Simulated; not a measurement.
## SbS2: geometry relaxation (part 1 of 3)

System: SbS2 (3 atoms in the cell).
Method: DFT PBE, scalar-relativistic, plane waves, PAW, no spin polarisation.

The structure was made by swapping elements on the sites of another compound; it need not be a known phase. It belongs to a series of runs on one base structure; here: W -> Sb on all its sites, cell and atoms relaxed.

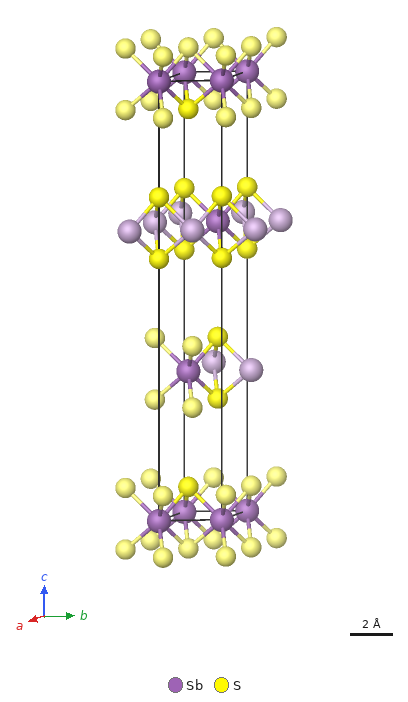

*The starting structure (ball-and-stick view of the cell 3 times as large as that of the calculation, set on its symmetry axes, seen slightly off an axis; neighbours outside the cell are drawn fainter).*

**Input**
```yaml
crystal:
  lattice:
    - [1.5279198385, 0.8821449301, 7.1651562691]
    - [-1.5279198385, 0.8821449301, 7.1651562691]
    - [0.0, -1.7642898601, 7.1651562691]
  atoms:
    - { symbol: Sb, position: [0.0006774481, 0.0006774481, 0.0006774481] }
    - { symbol: S, position: [0.4040743053, 0.4040743053, 0.4040743053] }
    - { symbol: S, position: [0.2639482467, 0.2639482467, 0.2639482467] }
basis:
  ecutwfc: 420
kpoints:
  mp_grid: { grid: [6, 6, 6] }
hamiltonian:
  xc: pbe
scf:
  occupations: { method: gaussian, width: 0.1 }
output:
  forces: true
  stress: true
  eigenvalues: true
relax:
  adjacent_minimum: "off"
  f_tol: 0.05
  max_steps: 60
  cell: { stress_tol: 0.5 }
```

Run on 1 thread of Intel Xeon (Sapphire Rapids), 32 GiB of memory available, shared host.

Run as:
```bash
dft run input.yaml --threads 1 --pin off --max-ram 2560MiB --backend cpu --events-out ev --progress --plain --runs-dir out
```

**The program's output**
```
basis.fft_grid_basis auto: the FFT boxes are laid along the combinations [[1, 0, -1], [0, 1, -1], [0, 0, 1]] of the cell's own vectors, 3.056, 3.056 and 7.379 Å long. The dense box has 24×24×50 points. Along the cell's own vectors, as sized, it would have 50×50×50, 4.34 times as many. Of the 6 symmetry operations that the crystal satisfies within crystal.symmetry.tolerance (time reversal apart; of a slab, those that keep its plane) the dense box along the cell's own vectors carries 6, and the one as laid loses 4 of those. basis.fft_grid_basis: typed keeps the cell's own vectors: state it where this run's energies or levels are differenced outside the engine with another run's, or held beside a run that keeps those vectors.
Engine: dft, x86_64-unknown-linux-gnu
Pseudopotentials: kind: paw
Pseudopotential: Sb, paw, valence charge 15, recommended cutoff 420 eV (normal), Sb.paw
Pseudopotential: S, paw, valence charge 6, recommended cutoff 420 eV (normal), S.paw
Functional definition: PBE
  parameter kappa = 0.804
  parameter beta = 0.06672455060314922
  exchange = pbe_x(kappa = kappa, mu = beta*pi^2/3)
  correlation = pbe_c(beta = beta)
Crystal: 3 atoms, lattice volume = 57.945 Å³
Basis set: ecut = 420 eV, 1127 PW (Γ), FFT grids on a1−a3, a2−a3, a3, exchange–correlation on 48×48×100 points (8 copies of the dense FFT grid, shifted against one another)
Bands: 18, of which v1, the nominal top of the filled ones, is band 14 counted from 1 (13 counted from 0)
Symmetry: 6 space group operations
Space group: R3m (ITA 160), of the structure as read, at distance tolerance 3.9e-5 Å
k-points: 32 of 216 (time reversal used)
Non-local potential: Sb, projectors of the file, l = 0: 2, l = 1: 2, l = 2: 2, l = 3: 2
Non-local potential: S, projectors of the file, l = 0: 2, l = 1: 2, l = 2: 2
PAW form: soft (Blöchl's): semilocal exchange-correlation on the pseudo side does not see the compensation charge
PAW one-centre angular grid: Sb, 590 points (default); XC on 64 Gauss nodes
PAW one-centre angular grid: S, 110 points (default); XC on 64 Gauss nodes
Initial density: superposition of atomic densities (neutral atoms: chi_scale 0, normalization atom), corrected by the library's trained network
Initial wavefunctions: pseudopotential atomic-orbital guess
Functional: x = pbe(κ = 0.804, μ = 0.2195149727645171), c = pbe(β = 0.06672455060314922)
SCF iter   1: F=—  HF=-8283.996375 eV  |F-HF|=—  |Δ(HF+E_count)|=         —  Δρ=6.98e-3  dr2=2.61e-2  ethr=1.77e-3  ⟨swp⟩=8.6  Hψ=3854  notcnv=0
preconditioner: auto → LDOS  [metal: Δε(μ)=0.010 eV  Ē_g=11.696 eV  σ=0.100 eV  W_gap=0.06  n_scr=10 (ndim 8)  ℏωp=20.1 eV  f_vac=0.168  D(μ)=2.39/eV (n_scr^D=24)  β→1.0]
SCF iter   2: F=—  HF=-8283.994624 eV  |F-HF|=—  |Δ(HF+E_count)|=   1.75e-3  Δρ=4.03e-3  dr2=1.40e-2  ethr=9.65e-5  ⟨swp⟩=2.3  Hψ=1433  notcnv=0  defer=13
SCF iter   3: F=—  HF=-8283.990444 eV  |F-HF|=—  |Δ(HF+E_count)|=   4.18e-3  Δρ=8.55e-4  dr2=4.09e-4  ethr=5.18e-5  ⟨swp⟩=3.0  Hψ=1220  notcnv=0  defer=13
SCF iter   4: F=—  HF=-8283.990532 eV  |F-HF|=—  |Δ(HF+E_count)|=   8.79e-5  Δρ=2.36e-4  dr2=3.50e-5  ethr=1.52e-6  ⟨swp⟩=2.3  Hψ=853  notcnv=0  defer=13
SCF iter   5: F=—  HF=-8283.990466 eV  |F-HF|=—  |Δ(HF+E_count)|=   6.59e-5  Δρ=6.03e-5  dr2=5.94e-6  ethr=1.30e-7  ⟨swp⟩=2.4  Hψ=926  notcnv=0  defer=12
SCF iter   6: F=—  HF=-8283.990465 eV  |F-HF|=—  |Δ(HF+E_count)|=   9.19e-7  Δρ=2.44e-5  dr2=9.51e-7  ethr=2.20e-8  ⟨swp⟩=2.7  Hψ=899  notcnv=0  defer=12
SCF iter   7: F=-8283.990465 eV  HF=-8283.990465 eV  |F-HF|=4.89e-8  |Δ(HF+E_count)|=   1.24e-7  Δρ=8.00e-6  dr2=5.23e-8  ethr=3.70e-10  ⟨swp⟩=7.2  Hψ=3284  notcnv=0
SCF 1 converged in 7 iterations: F = -8283.990465 eV  dr2 = 5.23e-8
  greatest PAW one-centre occupation: 0.998 electrons in one spin orbital (limit 2), on the Sb atom at site 0 (counted from 0), in its partial waves of l = 2
relax step   1: F+E_penalty+E_count = -8283.99046521 eV  Δ(F+E_penalty+E_count) = +0.000e0 eV  max|allowed force component| = 7.426e0 eV/Å  Δτ_max = 0.0000 Å  P = +58.517 GPa  Ω = 57.945 Å³  (7 SCF iters, dr2 threshold 1.00e-7 eV, accepted)
Crystal: 3 atoms, lattice volume = 65.661 Å³
Basis set: ecut = 420 eV, 1291 PW (Γ), FFT grids on a1−a3, a2−a3, a3, exchange–correlation on 48×48×100 points (8 copies of the dense FFT grid, shifted against one another)
Initial density: handed on by an earlier stage of this run
Initial wavefunctions: those handed on with the density
iter 1 solved again at ethr=6.07e-4 eV; its pass at ethr=3.10e-3 eV (dr2=1.64e-1 eV) is discarded
SCF iter   1: F=—  HF=-8287.113202 eV  |F-HF|=—  |Δ(HF+E_count)|=         —  Δρ=1.52e-2  dr2=1.64e-1  ethr=6.07e-4  ⟨swp⟩=1.0  Hψ=4143  notcnv=0
preconditioner: auto → LDOS  [metal: Δε(μ)=0.035 eV  Ē_g=10.350 eV  σ=0.100 eV  W_gap=0.19  n_scr=16 (ndim 8)  ℏωp=18.9 eV  f_vac=0.136  D(μ)=1.69/eV (n_scr^D=4)  β→1.0]
SCF iter   2: F=—  HF=-8287.085943 eV  |F-HF|=—  |Δ(HF+E_count)|=   2.73e-2  Δρ=7.51e-3  dr2=5.68e-2  ethr=6.06e-4  ⟨swp⟩=2.6  Hψ=1022  notcnv=0
SCF iter   3: F=—  HF=-8287.071454 eV  |F-HF|=—  |Δ(HF+E_count)|=   1.45e-2  Δρ=1.77e-3  dr2=2.81e-3  ethr=2.10e-4  ⟨swp⟩=2.0  Hψ=965  notcnv=0  defer=1
SCF iter   4: F=—  HF=-8287.071037 eV  |F-HF|=—  |Δ(HF+E_count)|=   4.17e-4  Δρ=3.64e-4  dr2=7.98e-5  ethr=1.04e-5  ⟨swp⟩=2.5  Hψ=953  notcnv=0  defer=1
SCF iter   5: F=—  HF=-8287.071051 eV  |F-HF|=—  |Δ(HF+E_count)|=   1.38e-5  Δρ=8.83e-5  dr2=4.45e-6  ethr=2.96e-7  ⟨swp⟩=2.3  Hψ=895  notcnv=0  defer=1
SCF iter   6: F=—  HF=-8287.071055 eV  |F-HF|=—  |Δ(HF+E_count)|=   4.41e-6  Δρ=2.13e-5  dr2=4.51e-7  ethr=1.65e-8  ⟨swp⟩=2.2  Hψ=902  notcnv=0  defer=1
SCF iter   7: F=-8287.071055 eV  HF=-8287.071055 eV  |F-HF|=3.20e-8  |Δ(HF+E_count)|=   9.48e-8  Δρ=6.57e-6  dr2=4.85e-8  ethr=1.11e-9  ⟨swp⟩=6.7  Hψ=2729  notcnv=0
SCF 2 converged in 7 iterations: F = -8287.071055 eV  dr2 = 4.85e-8
  greatest PAW one-centre occupation: 0.997 electrons in one spin orbital (limit 2), on the Sb atom at site 0 (counted from 0), in its partial waves of l = 2
relax step   2: F+E_penalty+E_count = -8287.07105520 eV  Δ(F+E_penalty+E_count) = -3.081e0 eV  max|allowed force component| = 1.415e0 eV/Å  Δτ_max = 0.1621 Å  P = +19.366 GPa  Ω = 65.661 Å³  energy of the carried Pulay correction = -2.942e-3 eV  (7 SCF iters, dr2 threshold 3.00e-7 eV, accepted)
Crystal: 3 atoms, lattice volume = 72.278 Å³
Basis set: ecut = 420 eV, 1423 PW (Γ), FFT grids on a1−a3, a2−a3, a3, exchange–correlation on 48×48×100 points (8 copies of the dense FFT grid, shifted against one another)
iter 1 solved again at ethr=3.11e-4 eV; its pass at ethr=3.10e-3 eV (dr2=8.39e-2 eV) is discarded
SCF iter   1: F=—  HF=-8287.748059 eV  |F-HF|=—  |Δ(HF+E_count)|=         —  Δρ=4.54e-3  dr2=8.37e-2  ethr=3.11e-4  ⟨swp⟩=1.1  Hψ=4066  notcnv=0
preconditioner: auto → LDOS  [metal: Δε(μ)=0.019 eV  Ē_g=9.959 eV  σ=0.100 eV  W_gap=0.11  n_scr=16 (ndim 8)  ℏωp=18.0 eV  f_vac=0.152  D(μ)=2.97/eV (n_scr^D=30)  β→1.0]
SCF iter   2: F=—  HF=-8287.734299 eV  |F-HF|=—  |Δ(HF+E_count)|=   1.38e-2  Δρ=4.00e-3  dr2=1.24e-2  ethr=3.10e-4  ⟨swp⟩=2.1  Hψ=890  notcnv=0
SCF iter   3: F=—  HF=-8287.731510 eV  |F-HF|=—  |Δ(HF+E_count)|=   2.79e-3  Δρ=1.37e-3  dr2=4.89e-3  ethr=4.58e-5  ⟨swp⟩=2.0  Hψ=834  notcnv=0
SCF iter   4: F=—  HF=-8287.730795 eV  |F-HF|=—  |Δ(HF+E_count)|=   7.15e-4  Δρ=5.42e-4  dr2=1.10e-3  ethr=1.81e-5  ⟨swp⟩=1.5  Hψ=629  notcnv=0
SCF iter   5: F=—  HF=-8287.730572 eV  |F-HF|=—  |Δ(HF+E_count)|=   2.23e-4  Δρ=1.58e-4  dr2=3.24e-5  ethr=4.08e-6  ⟨swp⟩=2.0  Hψ=701  notcnv=0
SCF iter   6: F=—  HF=-8287.730517 eV  |F-HF|=—  |Δ(HF+E_count)|=   5.54e-5  Δρ=2.99e-5  dr2=1.60e-6  ethr=1.20e-7  ⟨swp⟩=2.4  Hψ=802  notcnv=0
SCF iter   7: F=-8287.730516 eV  HF=-8287.730517 eV  |F-HF|=6.17e-8  |Δ(HF+E_count)|=   1.16e-7  Δρ=9.25e-6  dr2=1.03e-7  ethr=1.11e-9  ⟨swp⟩=7.1  Hψ=3012  notcnv=0
SCF 3 converged in 7 iterations: F = -8287.730516 eV  dr2 = 1.03e-7
  greatest PAW one-centre occupation: 0.996 electrons in one spin orbital (limit 2), on the Sb atom at site 0 (counted from 0), in its partial waves of l = 2
relax step   3: F+E_penalty+E_count = -8287.73051645 eV  Δ(F+E_penalty+E_count) = -6.595e-1 eV  max|allowed force component| = 7.705e-1 eV/Å  Δτ_max = 0.0137 Å  P = +9.869 GPa  Ω = 72.278 Å³  energy of the carried Pulay correction = -5.190e-3 eV  (7 SCF iters, dr2 threshold 3.00e-7 eV, accepted)
Crystal: 3 atoms, lattice volume = 78.821 Å³
Basis set: ecut = 420 eV, 1531 PW (Γ), FFT grids on a1−a3, a2−a3, a3, exchange–correlation on 48×48×100 points (8 copies of the dense FFT grid, shifted against one another)
iter 1 solved again at ethr=1.35e-4 eV; its pass at ethr=3.10e-3 eV (dr2=3.63e-2 eV) is discarded
SCF iter   1: F=—  HF=-8288.063532 eV  |F-HF|=—  |Δ(HF+E_count)|=         —  Δρ=3.95e-3  dr2=3.69e-2  ethr=1.35e-4  ⟨swp⟩=1.6  Hψ=4091  notcnv=0
preconditioner: auto → LDOS  [metal: Δε(μ)=0.049 eV  Ē_g=9.565 eV  σ=0.100 eV  W_gap=0.27  n_scr=16 (ndim 8)  ℏωp=17.2 eV  f_vac=0.155  D(μ)=4.39/eV (n_scr^D=42)  β→1.0]
SCF iter   2: F=—  HF=-8288.056768 eV  |F-HF|=—  |Δ(HF+E_count)|=   6.76e-3  Δρ=2.59e-3  dr2=5.34e-3  ethr=1.35e-4  ⟨swp⟩=2.0  Hψ=903  notcnv=0
SCF iter   3: F=—  HF=-8288.056011 eV  |F-HF|=—  |Δ(HF+E_count)|=   7.57e-4  Δρ=9.45e-4  dr2=2.68e-3  ethr=1.98e-5  ⟨swp⟩=2.0  Hψ=839  notcnv=0
SCF iter   4: F=—  HF=-8288.055703 eV  |F-HF|=—  |Δ(HF+E_count)|=   3.08e-4  Δρ=4.69e-4  dr2=8.67e-4  ethr=9.91e-6  ⟨swp⟩=1.3  Hψ=602  notcnv=0
SCF iter   5: F=—  HF=-8288.055534 eV  |F-HF|=—  |Δ(HF+E_count)|=   1.69e-4  Δρ=2.25e-4  dr2=8.85e-5  ethr=3.21e-6  ⟨swp⟩=2.4  Hψ=842  notcnv=0
SCF iter   6: F=—  HF=-8288.055466 eV  |F-HF|=—  |Δ(HF+E_count)|=   6.76e-5  Δρ=7.09e-5  dr2=1.15e-5  ethr=3.28e-7  ⟨swp⟩=2.5  Hψ=901  notcnv=0
SCF iter   7: F=—  HF=-8288.055463 eV  |F-HF|=—  |Δ(HF+E_count)|=   3.12e-6  Δρ=1.73e-5  dr2=4.90e-7  ethr=4.25e-8  ⟨swp⟩=2.8  Hψ=1000  notcnv=0
SCF iter   8: F=-8288.055463 eV  HF=-8288.055463 eV  |F-HF|=9.07e-9  |Δ(HF+E_count)|=   5.01e-8  Δρ=3.26e-6  dr2=1.06e-8  ethr=1.11e-9  ⟨swp⟩=6.4  Hψ=2641  notcnv=0
SCF 4 converged in 8 iterations: F = -8288.055463 eV  dr2 = 1.06e-8
relax step   4: F+E_penalty+E_count = -8288.05546326 eV  Δ(F+E_penalty+E_count) = -3.249e-1 eV  max|allowed force component| = 1.460e-1 eV/Å  Δτ_max = 0.0008 Å  P = +3.131 GPa  Ω = 78.821 Å³  energy of the carried Pulay correction = -7.202e-3 eV  (8 SCF iters, dr2 threshold 3.00e-7 eV, accepted)
Crystal: 3 atoms, lattice volume = 80.809 Å³
Basis set: ecut = 420 eV, 1535 PW (Γ), FFT grids on a1−a3, a2−a3, a3, exchange–correlation on 48×48×100 points (8 copies of the dense FFT grid, shifted against one another)
iter 1 solved again at ethr=1.53e-4 eV; its pass at ethr=3.10e-3 eV (dr2=4.14e-2 eV) is discarded
SCF iter   1: F=—  HF=-8288.096634 eV  |F-HF|=—  |Δ(HF+E_count)|=         —  Δρ=5.23e-3  dr2=4.21e-2  ethr=1.53e-4  ⟨swp⟩=1.0  Hψ=4164  notcnv=0
preconditioner: auto → LDOS  [metal: Δε(μ)=0.030 eV  Ē_g=9.469 eV  σ=0.100 eV  W_gap=0.17  n_scr=16 (ndim 8)  ℏωp=17.0 eV  f_vac=0.137  D(μ)=3.36/eV (n_scr^D=30)  β→1.0]
SCF iter   2: F=—  HF=-8288.086212 eV  |F-HF|=—  |Δ(HF+E_count)|=   1.04e-2  Δρ=2.26e-3  dr2=3.41e-3  ethr=1.53e-4  ⟨swp⟩=2.0  Hψ=895  notcnv=0
SCF iter   3: F=—  HF=-8288.086050 eV  |F-HF|=—  |Δ(HF+E_count)|=   1.62e-4  Δρ=8.63e-4  dr2=1.53e-3  ethr=1.26e-5  ⟨swp⟩=2.1  Hψ=864  notcnv=0
SCF iter   4: F=—  HF=-8288.085855 eV  |F-HF|=—  |Δ(HF+E_count)|=   1.94e-4  Δρ=4.15e-4  dr2=3.06e-4  ethr=5.65e-6  ⟨swp⟩=2.0  Hψ=735  notcnv=0
SCF iter   5: F=—  HF=-8288.085781 eV  |F-HF|=—  |Δ(HF+E_count)|=   7.43e-5  Δρ=1.20e-4  dr2=2.76e-5  ethr=1.13e-6  ⟨swp⟩=2.1  Hψ=834  notcnv=0
SCF iter   6: F=—  HF=-8288.085723 eV  |F-HF|=—  |Δ(HF+E_count)|=   5.83e-5  Δρ=3.64e-5  dr2=1.09e-6  ethr=1.02e-7  ⟨swp⟩=2.7  Hψ=979  notcnv=0
SCF iter   7: F=-8288.085723 eV  HF=-8288.085723 eV  |F-HF|=1.09e-7  |Δ(HF+E_count)|=   2.70e-8  Δρ=9.95e-6  dr2=1.29e-7  ethr=1.11e-9  ⟨swp⟩=6.8  Hψ=2772  notcnv=0
SCF 5 converged in 7 iterations: F = -8288.085723 eV  dr2 = 1.29e-7
relax step   5: F+E_penalty+E_count = -8288.08572271 eV  Δ(F+E_penalty+E_count) = -3.026e-2 eV  max|allowed force component| = 6.321e-1 eV/Å  Δτ_max = 0.0038 Å  P = +1.296 GPa  Ω = 80.809 Å³  energy of the carried Pulay correction = -7.777e-3 eV  (7 SCF iters, dr2 threshold 3.00e-7 eV, accepted)
Crystal: 3 atoms, lattice volume = 80.787 Å³
Basis set: ecut = 420 eV, 1541 PW (Γ), FFT grids on a1−a3, a2−a3, a3, exchange–correlation on 48×48×100 points (8 copies of the dense FFT grid, shifted against one another)
iter 1 solved again at ethr=3.04e-5 eV; its pass at ethr=3.10e-3 eV (dr2=8.22e-3 eV) is discarded
SCF iter   1: F=—  HF=-8288.123992 eV  |F-HF|=—  |Δ(HF+E_count)|=         —  Δρ=2.70e-3  dr2=8.36e-3  ethr=3.04e-5  ⟨swp⟩=1.1  Hψ=3975  notcnv=0
preconditioner: auto → LDOS  [metal: Δε(μ)=0.009 eV  Ē_g=9.379 eV  σ=0.100 eV  W_gap=0.05  n_scr=16 (ndim 8)  ℏωp=17.0 eV  f_vac=0.131  D(μ)=3.62/eV (n_scr^D=30)  β→1.0]
SCF iter   2: F=—  HF=-8288.121323 eV  |F-HF|=—  |Δ(HF+E_count)|=   2.67e-3  Δρ=1.04e-3  dr2=5.83e-4  ethr=3.04e-5  ⟨swp⟩=2.0  Hψ=843  notcnv=0
SCF iter   3: F=—  HF=-8288.121358 eV  |F-HF|=—  |Δ(HF+E_count)|=   3.44e-5  Δρ=2.38e-4  dr2=1.17e-4  ethr=2.16e-6  ⟨swp⟩=2.0  Hψ=848  notcnv=0
SCF iter   4: F=—  HF=-8288.121365 eV  |F-HF|=—  |Δ(HF+E_count)|=   7.17e-6  Δρ=1.50e-4  dr2=2.53e-5  ethr=4.33e-7  ⟨swp⟩=2.1  Hψ=779  notcnv=0
SCF iter   5: F=—  HF=-8288.121357 eV  |F-HF|=—  |Δ(HF+E_count)|=   8.21e-6  Δρ=3.67e-5  dr2=2.52e-6  ethr=9.35e-8  ⟨swp⟩=2.3  Hψ=899  notcnv=0
SCF iter   6: F=-8288.121356 eV  HF=-8288.121356 eV  |F-HF|=8.60e-8  |Δ(HF+E_count)|=   3.83e-7  Δρ=1.49e-5  dr2=2.03e-7  ethr=1.11e-9  ⟨swp⟩=4.3  Hψ=2945  notcnv=0
SCF 6 converged in 6 iterations: F = -8288.121356 eV  dr2 = 2.03e-7
relax step   6: F+E_penalty+E_count = -8288.12135624 eV  Δ(F+E_penalty+E_count) = -3.563e-2 eV  max|allowed force component| = 1.229e-1 eV/Å  Δτ_max = 0.0258 Å  P = +0.376 GPa  Ω = 80.787 Å³  energy of the carried Pulay correction = -7.771e-3 eV  (6 SCF iters, dr2 threshold 3.00e-7 eV, accepted)
Crystal: 3 atoms, lattice volume = 80.139 Å³
Basis set: ecut = 420 eV, 1529 PW (Γ), FFT grids on a1−a3, a2−a3, a3, exchange–correlation on 48×48×100 points (8 copies of the dense FFT grid, shifted against one another)
iter 1 solved again at ethr=1.74e-6 eV; its pass at ethr=3.10e-3 eV (dr2=4.70e-4 eV) is discarded
SCF iter   1: F=—  HF=-8288.124932 eV  |F-HF|=—  |Δ(HF+E_count)|=         —  Δρ=8.54e-4  dr2=4.22e-4  ethr=1.74e-6  ⟨swp⟩=2.6  Hψ=3936  notcnv=0
preconditioner: auto → LDOS  [metal: Δε(μ)=0.033 eV  Ē_g=9.345 eV  σ=0.100 eV  W_gap=0.18  n_scr=16 (ndim 8)  ℏωp=17.1 eV  f_vac=0.119  D(μ)=3.58/eV (n_scr^D=30)  β→1.0]
SCF iter   2: F=—  HF=-8288.124870 eV  |F-HF|=—  |Δ(HF+E_count)|=   6.27e-5  Δρ=2.35e-4  dr2=8.11e-5  ethr=1.56e-6  ⟨swp⟩=2.1  Hψ=841  notcnv=0
SCF iter   3: F=—  HF=-8288.124914 eV  |F-HF|=—  |Δ(HF+E_count)|=   4.42e-5  Δρ=1.05e-4  dr2=1.08e-5  ethr=3.00e-7  ⟨swp⟩=2.3  Hψ=791  notcnv=0
SCF iter   4: F=—  HF=-8288.124913 eV  |F-HF|=—  |Δ(HF+E_count)|=   1.43e-6  Δρ=4.60e-5  dr2=4.61e-6  ethr=3.99e-8  ⟨swp⟩=2.0  Hψ=755  notcnv=0
SCF iter   5: F=—  HF=-8288.124912 eV  |F-HF|=—  |Δ(HF+E_count)|=   6.88e-7  Δρ=2.12e-5  dr2=5.04e-7  ethr=1.71e-8  ⟨swp⟩=2.0  Hψ=750  notcnv=0
SCF iter   6: F=-8288.124912 eV  HF=-8288.124912 eV  |F-HF|=1.56e-8  |Δ(HF+E_count)|=   1.93e-7  Δρ=3.95e-6  dr2=3.17e-8  ethr=1.11e-9  ⟨swp⟩=5.9  Hψ=2548  notcnv=0
SCF 7 converged in 6 iterations: F = -8288.124912 eV  dr2 = 3.17e-8
relax step   7: F+E_penalty+E_count = -8288.12491167 eV  Δ(F+E_penalty+E_count) = -3.555e-3 eV  max|allowed force component| = 3.257e-2 eV/Å  Δτ_max = 0.0254 Å  P = -0.030 GPa  Ω = 80.139 Å³  energy of the carried Pulay correction = -7.585e-3 eV  (6 SCF iters, dr2 threshold 3.00e-7 eV, accepted)
Crystal: 3 atoms, lattice volume = 77.448 Å³
Basis set: ecut = 420 eV, 1481 PW (Γ), FFT grids on a1−a3, a2−a3, a3, exchange–correlation on 48×48×100 points (8 copies of the dense FFT grid, shifted against one another)
iter 1 solved again at ethr=1.33e-5 eV; its pass at ethr=3.10e-3 eV (dr2=3.60e-3 eV) is discarded
SCF iter   1: F=—  HF=-8288.132662 eV  |F-HF|=—  |Δ(HF+E_count)|=         —  Δρ=2.46e-3  dr2=3.58e-3  ethr=1.33e-5  ⟨swp⟩=1.9  Hψ=4087  notcnv=0
preconditioner: auto → LDOS  [metal: Δε(μ)=0.036 eV  Ē_g=9.327 eV  σ=0.100 eV  W_gap=0.20  n_scr=16 (ndim 8)  ℏωp=17.4 eV  f_vac=0.062  D(μ)=3.34/eV (n_scr^D=30)  β→1.0]
SCF iter   2: F=—  HF=-8288.132365 eV  |F-HF|=—  |Δ(HF+E_count)|=   2.97e-4  Δρ=6.38e-4  dr2=6.89e-4  ethr=1.33e-5  ⟨swp⟩=2.9  Hψ=1061  notcnv=0
SCF iter   3: F=—  HF=-8288.132213 eV  |F-HF|=—  |Δ(HF+E_count)|=   1.52e-4  Δρ=3.69e-4  dr2=8.25e-5  ethr=2.55e-6  ⟨swp⟩=3.0  Hψ=1008  notcnv=0
SCF iter   4: F=—  HF=-8288.132139 eV  |F-HF|=—  |Δ(HF+E_count)|=   7.39e-5  Δρ=1.41e-4  dr2=4.24e-5  ethr=3.06e-7  ⟨swp⟩=2.0  Hψ=754  notcnv=0
SCF iter   5: F=—  HF=-8288.132134 eV  |F-HF|=—  |Δ(HF+E_count)|=   5.67e-6  Δρ=5.72e-5  dr2=4.72e-6  ethr=1.57e-7  ⟨swp⟩=2.0  Hψ=727  notcnv=0
SCF iter   6: F=—  HF=-8288.132130 eV  |F-HF|=—  |Δ(HF+E_count)|=   3.89e-6  Δρ=1.13e-5  dr2=2.46e-7  ethr=1.75e-8  ⟨swp⟩=2.2  Hψ=1011  notcnv=0
SCF iter   7: F=—  HF=-8288.132130 eV  |F-HF|=—  |Δ(HF+E_count)|=   6.26e-7  Δρ=3.27e-6  dr2=2.44e-8  ethr=9.10e-10  ⟨swp⟩=2.1  Hψ=700  notcnv=0
SCF iter   8: F=-8288.132130 eV  HF=-8288.132130 eV  |F-HF|=2.38e-10  |Δ(HF+E_count)|=  9.22e-10  Δρ=8.52e-7  dr2=6.26e-10  ethr=1.11e-11  ⟨swp⟩=3.1  Hψ=2462  notcnv=0
SCF 8 converged in 8 iterations: F = -8288.132130 eV  dr2 = 6.26e-10
```

Time and hardware: the PBE cell relaxation behind this (3 atoms in its input) needed 34 s of wall time on one thread of Intel Xeon Platinum 8488C (Sapphire Rapids). The machine was shared, and the program was a development build.
